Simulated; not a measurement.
**C₂H₄FNO: single points with varied inputs**

How do the results and run time of C₂H₄FNO respond when the settings are drawn wide?

Program: an electronic-structure code, Gaussian basis. Level of theory: the settings change from run to run. These are calculated values, not measurements.

## 1. The relaxed structure

The structure was relaxed beforehand with PBE0-D4 in a triple-zeta def2 set.

9 atoms, charge 0, spin multiplicity 1.

Atoms are counted from 1 here; the program's logs count them from 0.

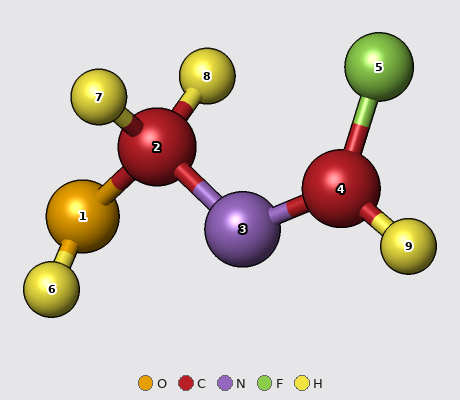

The geometry (oxygen amber, carbon red, nitrogen purple, fluorine green, hydrogen yellow); atoms are numbered from 1 in the order of the file.

## 2. B2PLYP/aug-cc-pVTZ

in.yaml

```yaml
crystal:
  periodic: [false, false, false]
  atoms:
    - {symbol: O, position_ang: [-0.192058, 0.389194, 1.942157]}
    - {symbol: C, position_ang: [-0.512719, 0.051988, 0.628095]}
    - {symbol: N, position_ang: [0.614264, 0.280867, -0.243586]}
    - {symbol: C, position_ang: [0.722145, -0.304633, -1.329637]}
    - {symbol: F, position_ang: [-0.166843, -1.195375, -1.805234]}
    - {symbol: H, position_ang: [0.250513, 1.243145, 1.922517]}
    - {symbol: H, position_ang: [-1.352975, 0.651797, 0.248343]}
    - {symbol: H, position_ang: [-0.820369, -0.996796, 0.642672]}
    - {symbol: H, position_ang: [1.546641, -0.166588, -2.022629]}
basis:
  gaussian: {orbitals: aug-cc-pVTZ}
hamiltonian: {xc: {name: B2PLYP}}
```

Launch:

```
$ dft run in.yaml --threads 2 --pin off --events-out ev --progress --plain --max-ram 4352MiB
```

Output:

```text
Functional definition: B2PLYP
  name "B2PLYP"
  cite "Grimme, J. Chem. Phys. 124, 034108 (2006) doi:10.1063/1.2148954"
  cite "Becke, Phys. Rev. A 38, 3098 (1988) doi:10.1103/PhysRevA.38.3098"
  cite "Lee, Yang & Parr, Phys. Rev. B 37, 785 (1988) doi:10.1103/PhysRevB.37.785"
  parameter a = 0.53
  parameter c = 0.27
  exchange = (1 - a)*b88_x + a*exact_x
  correlation = (1 - c)*lyp_c + c*(mp2_os + mp2_ss)
1893 factors; integrals over basis functions are off by at most 1.1e-3 eV
mean field evaluation 1: about -8375.5275 eV, gradient 5.4e1 eV
mean field evaluation 2: about -8375.6127 eV, gradient 5.4e1 eV
mean field evaluation 4: about -8380.7574 eV, gradient 7.5e0 eV
mean field evaluation 8: about -8380.8709 eV, gradient 8.9e-1 eV
mean field evaluation 16: about -8380.8726 eV, gradient 1.4e-4 eV
mean field -8380.87256072 eV, -307.9913858471 hartree, gradient 3.3e-6 eV, S^2 0.000000; 0 other end points of the search recorded, 0 dependent functions left out
5 core orbitals not correlated: weight in the atoms' cores, before any rotation towards them, 1.000 or more for the frozen orbitals, at most 0.000 for the correlated occupied ones
reference -8380.87273633 eV, -307.9913923007 hartree; 15, 15 occupied and 302, 302 virtual orbitals, 1893 factors
second order -33.97858361 eV of doubles, -0.00000000 eV of singles
Total energy: -8390.04695391 eV, -308.3285385781 hartree
```

It took 19 s on 2 threads of Arm Neoverse V1, shared host; peak memory 1.3 GiB.

## 3. HSE06/6-31G

This run has D4 dispersion.

in.yaml: that of step 2 with these lines changed.

```diff
@@ -13,3 +13,4 @@
 basis:
-  gaussian: {orbitals: aug-cc-pVTZ}
-hamiltonian: {xc: {name: B2PLYP}}
+  gaussian: {orbitals: 6-31G}
+hamiltonian: {xc: {name: HSE06}, dispersion: d4}
+output: {forces: true}
```

The command is unchanged.

Output, shortened:

```text
Functional definition: HSE06
  name "HSE06"
  cite "Heyd, Scuseria & Ernzerhof, J. Chem. Phys. 118, 8207 (2003) doi:10.1063/1.1564060"
  cite "Krukau, Vydrov, Izmaylov & Scuseria, J. Chem. Phys. 125, 224106 (2006) doi:10.1063/1.2404663"
  cite "Heyd & Scuseria, J. Chem. Phys. 120, 7274 (2004) doi:10.1063/1.1668634"
  cite "Ernzerhof & Perdew, J. Chem. Phys. 109, 3313 (1998) doi:10.1063/1.476928"
  cite "Perdew, Burke & Ernzerhof, Phys. Rev. Lett. 77, 3865 (1996) doi:10.1103/PhysRevLett.77.3865"
  parent pbe
[...]
  # The whole range is PBE's own exchange, as in plane waves. The composition of these papers is wPBEh.
[...]
664 factors; integrals over basis functions are off by at most 2.6e-4 eV
94 factors; integrals over basis functions are off by at most 2.4e-7 eV
[...]
Total energy: -8379.99563875 eV, -307.9591595592 hartree
Atom 0 at    -0.192058     0.389194     1.942157 Å, force    -0.015263    -0.186392     0.792195 eV/Å
Atom 1 at    -0.512719     0.051988     0.628095 Å, force    -0.679505    -0.400979    -0.393248 eV/Å
Atom 2 at     0.614264     0.280867    -0.243586 Å, force     0.040171     0.547440     0.789128 eV/Å
Atom 3 at     0.722145    -0.304633    -1.329637 Å, force     1.883019     0.795196    -0.798664 eV/Å
Atom 4 at    -0.166843    -1.195375    -1.805234 Å, force    -1.418211    -1.392556    -0.707609 eV/Å
Atom 5 at     0.250513     1.243145     1.922517 Å, force     0.372424     0.626228     0.273141 eV/Å
Atom 6 at    -1.352975     0.651797     0.248343 Å, force    -0.074626    -0.003302    -0.054802 eV/Å
Atom 7 at    -0.820369    -0.996796     0.642672 Å, force    -0.055531    -0.000972     0.006072 eV/Å
Atom 8 at     1.546641    -0.166588    -2.022629 Å, force    -0.052479     0.015338     0.093788 eV/Å
Dipole moment:     0.050006     0.206330    -0.359722 e Å
```

It took 1.4 s on 2 threads of Arm Neoverse V1, shared host.

Largest force 2.195 eV/Å, dipole 2.01 D.

## 4. revPBE/def2-mTZVPP

This run has unrestricted orbitals, the search for lower states set to light.

in.yaml: that of step 3 with these lines changed.

```diff
@@ -13,4 +13,5 @@
 basis:
-  gaussian: {orbitals: 6-31G}
-hamiltonian: {xc: {name: HSE06}, dispersion: d4}
-output: {forces: true}
+  gaussian: {orbitals: def2-mTZVPP}
+magnetization: {spin_polarized: true, initial_magnetization: 0}
+hamiltonian: {xc: {name: revPBE}}
+scf: {lower_state_search: light}
```

Same command.

Output:

```text
Functional definition: revPBE
  name "revPBE"
  cite "Zhang & Yang, Phys. Rev. Lett. 80, 890 (1998) doi:10.1103/PhysRevLett.80.890"
  cite "Perdew, Burke & Ernzerhof, Phys. Rev. Lett. 77, 3865 (1996) doi:10.1103/PhysRevLett.77.3865"
  parameter kappa = 1.245
  parameter beta = 0.06672455060314922
  exchange = pbe_x(kappa = kappa, mu = beta*pi^2/3)
  correlation = pbe_c(beta = beta)
1057 factors; their error is unknown
mean field evaluation 1: about -8383.3247 eV, gradient 5.0e1 eV
mean field evaluation 2: about -8351.9030 eV, gradient 9.6e1 eV
mean field evaluation 4: about -8392.6841 eV, gradient 9.3e0 eV
mean field evaluation 8: about -8392.9716 eV, gradient 1.4e-1 eV
mean field evaluation 16: about -8392.9485 eV, gradient 3.4e-4 eV
mean field -8392.94845960 eV, -308.4351669454 hartree, gradient 5.2e-5 eV, S^2 0.000000; 0 other end points of the search recorded, 0 dependent functions left out
reference -8392.94849447 eV, -308.4351682269 hartree; 20, 20 occupied and 110, 110 virtual orbitals, 1057 factors
Total energy: -8392.94849447 eV, -308.4351682269 hartree
```

Wall time 2.6 s (2 threads of Arm Neoverse V1, shared host).

⟨S²⟩ 0.000.

## 5. LC-wPBE/def2-TZVP

Options: charge -1, multiplicity 2, atoms shaken by 0.08 Å.

in.yaml

```yaml
crystal:
  periodic: [false, false, false]
  atoms:
    - {symbol: O, position_ang: [-0.194025, 0.567432, 1.983287]}
    - {symbol: C, position_ang: [-0.439697, 0.101021, 0.544568]}
    - {symbol: N, position_ang: [0.628211, 0.274156, -0.365402]}
    - {symbol: C, position_ang: [0.770178, -0.165123, -1.337359]}
    - {symbol: F, position_ang: [-0.281749, -1.282124, -1.839992]}
    - {symbol: H, position_ang: [0.287883, 1.173947, 1.930469]}
    - {symbol: H, position_ang: [-1.275271, 0.601175, 0.155053]}
    - {symbol: H, position_ang: [-0.754670, -0.969000, 0.737621]}
    - {symbol: H, position_ang: [1.466189, -0.169672, -2.083883]}
basis:
  gaussian: {orbitals: def2-TZVP}
total_charge: -1
magnetization: {spin_polarized: true, initial_magnetization: 1}
hamiltonian: {xc: {name: LC-wPBE}}
output: {forces: true}
```

Same command.

Output, shortened:

```text
Functional definition: LC-wPBE
  name "LC-wPBE"
  cite "Vydrov & Scuseria, J. Chem. Phys. 125, 234109 (2006) doi:10.1063/1.2409292"
  cite "Heyd & Scuseria, J. Chem. Phys. 120, 7274 (2004) doi:10.1063/1.1668634"
  cite "Ernzerhof & Perdew, J. Chem. Phys. 109, 3313 (1998) doi:10.1063/1.476928"
  cite "Perdew, Burke & Ernzerhof, Phys. Rev. Lett. 77, 3865 (1996) doi:10.1103/PhysRevLett.77.3865"
  parent pbe
[...]
998 factors; their error is unknown
305 factors; integrals over basis functions are off by at most 1.8e-5 eV
[...]
mean field -8384.97405676 eV, -308.1421130464 hartree, gradient 2.7e-5 eV, S^2 0.753997; 2 other end points of the search recorded, 0 dependent functions left out
[...]
reference -8384.97405677 eV, -308.1421130467 hartree; 21, 20 occupied and 158, 159 virtual orbitals, 998 factors
Total energy: -8384.97405677 eV, -308.1421130467 hartree
Atom 0 at    -0.194025     0.567432     1.983287 Å, force   -11.891005   -15.104680    -1.103453 eV/Å
Atom 1 at    -0.439697     0.101021     0.544568 Å, force     2.148012    -1.123871     1.555089 eV/Å
Atom 2 at     0.628211     0.274156    -0.365402 Å, force    -3.578999     8.781585    25.968385 eV/Å
Atom 3 at     0.770178    -0.165123    -1.337359 Å, force     0.518320    -9.003875   -22.743410 eV/Å
Atom 4 at    -0.281749    -1.282124    -1.839992 Å, force     0.591268    -0.260222     0.299715 eV/Å
Atom 5 at     0.287883     1.173947     1.930469 Å, force    11.878938    14.871751    -1.367744 eV/Å
Atom 6 at    -1.275271     0.601175     0.155053 Å, force    -2.112479     1.313256    -0.307529 eV/Å
Atom 7 at    -0.754670    -0.969000     0.737621 Å, force     0.553317     0.898463    -0.591633 eV/Å
Atom 8 at     1.466189    -0.169672    -2.083883 Å, force     1.892627    -0.372408    -1.709420 eV/Å
Dipole moment:     0.084285     0.285768     0.464739 e Å
```

It took 13 s on 2 threads of Arm Neoverse V1, shared host; peak memory 0.47 GiB.

Largest force 27.646 eV/Å, ⟨S²⟩ 0.754.

## 6. r2SCAN/pcseg-2

Set apart from the defaults: a grid of angular degree 47, D4 dispersion.

in.yaml

```yaml
crystal:
  periodic: [false, false, false]
  atoms:
    - {symbol: O, position_ang: [-0.192058, 0.389194, 1.942157]}
    - {symbol: C, position_ang: [-0.512719, 0.051988, 0.628095]}
    - {symbol: N, position_ang: [0.614264, 0.280867, -0.243586]}
    - {symbol: C, position_ang: [0.722145, -0.304633, -1.329637]}
    - {symbol: F, position_ang: [-0.166843, -1.195375, -1.805234]}
    - {symbol: H, position_ang: [0.250513, 1.243145, 1.922517]}
    - {symbol: H, position_ang: [-1.352975, 0.651797, 0.248343]}
    - {symbol: H, position_ang: [-0.820369, -0.996796, 0.642672]}
    - {symbol: H, position_ang: [1.546641, -0.166588, -2.022629]}
basis:
  gaussian: {orbitals: pcseg-2, final_grid: {core_spheres: 20, valence_spheres: 16, degree: 47}}
hamiltonian: {xc: {name: r2SCAN}, dispersion: d4}
output: {forces: true}
```

Launched as before.

Output, shortened:

```text
Functional definition: r2SCAN
  name "r2SCAN"
  cite "Furness, Kaplan, Ning, Perdew & Sun, J. Phys. Chem. Lett. 11, 8208 (2020) doi:10.1021/acs.jpclett.0c02405"
  cite "Furness, Kaplan, Ning, Perdew & Sun, J. Phys. Chem. Lett. 11, 9248 (2020) doi:10.1021/acs.jpclett.0c03077"
  parent r2scan
[...]
989 factors; their error is unknown
[...]
mean field -8391.52052962 eV, -308.3826914865 hartree, gradient 7.2e-5 eV, S^2 0.000000; 0 other end points of the search recorded, 0 dependent functions left out
[...]
reference -8391.52054201 eV, -308.3826919419 hartree; 20, 20 occupied and 186, 186 virtual orbitals, 989 factors
Total energy: -8391.55385419 eV, -308.3839161420 hartree
Atom 0 at    -0.192058     0.389194     1.942157 Å, force     0.052636     0.036595     0.298284 eV/Å
Atom 1 at    -0.512719     0.051988     0.628095 Å, force    -0.217515    -0.112478    -0.157758 eV/Å
Atom 2 at     0.614264     0.280867    -0.243586 Å, force     0.113635     0.189781     0.162381 eV/Å
Atom 3 at     0.722145    -0.304633    -1.329637 Å, force     0.374719     0.157208    -0.150320 eV/Å
Atom 4 at    -0.166843    -1.195375    -1.805234 Å, force    -0.299879    -0.289597    -0.152233 eV/Å
Atom 5 at     0.250513     1.243145     1.922517 Å, force     0.008200     0.021629    -0.005246 eV/Å
Atom 6 at    -1.352975     0.651797     0.248343 Å, force    -0.000201    -0.003133    -0.014917 eV/Å
Atom 7 at    -0.820369    -0.996796     0.642672 Å, force     0.003837     0.017389     0.007946 eV/Å
Atom 8 at     1.546641    -0.166588    -2.022629 Å, force    -0.035432    -0.017394     0.011863 eV/Å
Dipole moment:     0.056352     0.157718    -0.314163 e Å
```

Run time: 6.5 s. Hardware: 2 threads of Arm Neoverse V1, shared host.

Largest force 0.444 eV/Å, dipole 1.71 D.

(Continued in part 2 of 2.)
